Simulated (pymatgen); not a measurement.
# X-ray powder lines of NaFe₄Sb₁₂

NaFe₄Sb₁₂, cubic, space group Im3̄ (No. 204), a = 9.182 Å (computed by DFT). What is shown is a simulation from the crystal structure: Cu Kα radiation (1.5418 Å), from 5° to 55°, kinematic theory, B factors of 0.5 to 0.9 Å². Lines under 0.5 % of the strongest are left out. Each line is drawn as a peak 0.20° wide.

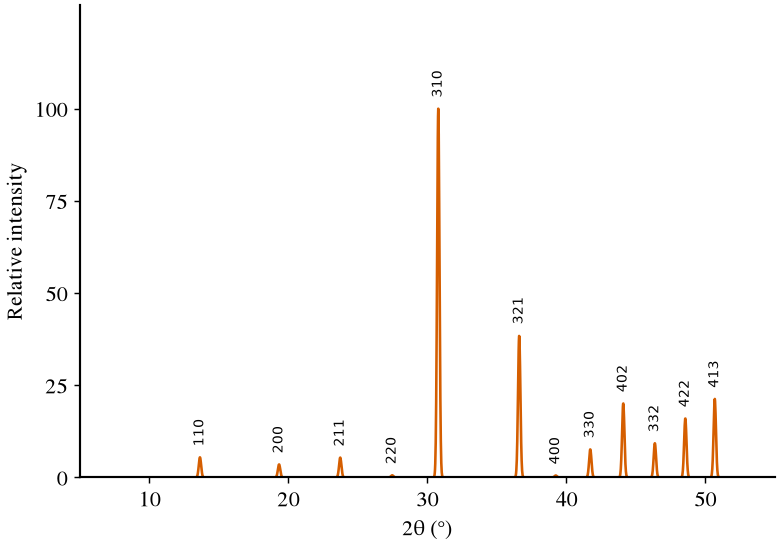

The strongest line is (310) at 2θ = 30.79°, which by Bragg's law belongs to a spacing of 2.904 Å. The next strongest, (321) at 36.62°, reaches 39 % of it. In a cubic cell a = d√(h² + k² + l²); (402) at 44.11° has d = 2.0532 Å and so gives a = 2.0532 × √20 = 9.182 Å. The first line, (110) at 13.64°, comes from the widest-spaced planes that reflect noticeably, 6.493 Å apart. For every line h + k + l is even: the cell is body-centred, and the other reflections cancel.

Cost of the run (pymatgen, X-ray powder pattern, NaFe4Sb12): 1.6 s of wall time on 1 thread of Arm Neoverse V2, shared host.
